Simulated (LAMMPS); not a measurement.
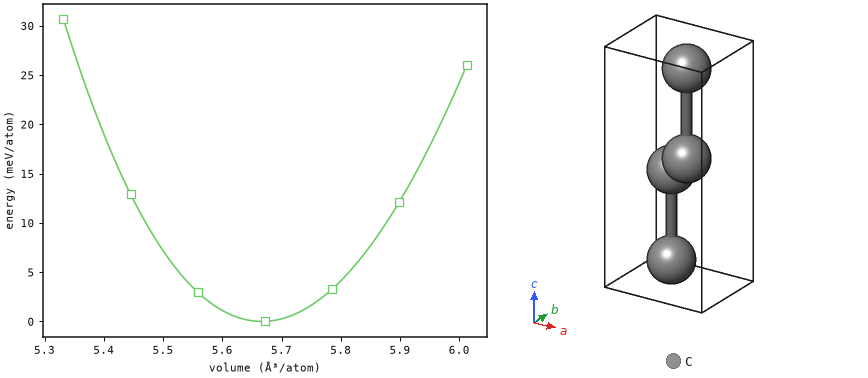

The picture above shows the energy against volume for C, space group P6_3/mmc (No. 194). The conventional cell is drawn beside the plot.

Starting cell:
```
C
1.0
     2.52210    0.00000    0.00000
    -1.26105    2.18420    0.00000
     0.00000    0.00000    4.11860
C
4
Direct
  0.66667 0.33333 0.93750
  0.33333 0.66667 0.43750
  0.66667 0.33333 0.56250
  0.33333 0.66667 0.06250
```

How it was computed, with LAMMPS 22 Jul 2025 update 4: interatomic potential or force field; energies at scaled volumes of the given cell, shape and fractions fixed unless a setting frees them, counted from the fit's minimum, third-order Birch-Murnaghan fit.

| setting | value |
| --- | --- |
| method | REBO |
| potentials | CH.rebo |

From this curve and the settings, what does the calculation give for the pressure at the same points?

The pressure falls from 31.09 GPa at volume 5.3318 Å³/atom to −22.77 GPa at 6.0124 Å³/atom, and changes sign near 5.67 Å³/atom.

| volume (Å³/atom) | pressure (GPa) |
| --- | --- |
| 5.3318 | 31.09 |
| 5.4452 | 19.38 |
| 5.5587 | 8.93 |
| 5.6721 | −0.40 |
| 5.7856 | −8.72 |
| 5.8990 | −16.15 |
| 6.0124 | −22.77 |

Note: shape and atomic fractions are frozen while scaling, which makes layered, chain and framework solids too stiff.

A run of the LAMMPS calculation behind this took 0.2 s on one thread of Arm Neoverse N1. Launch command: `lmp -in in.lammps -log none -nocite`. The host was shared with other jobs, which can slow a run.
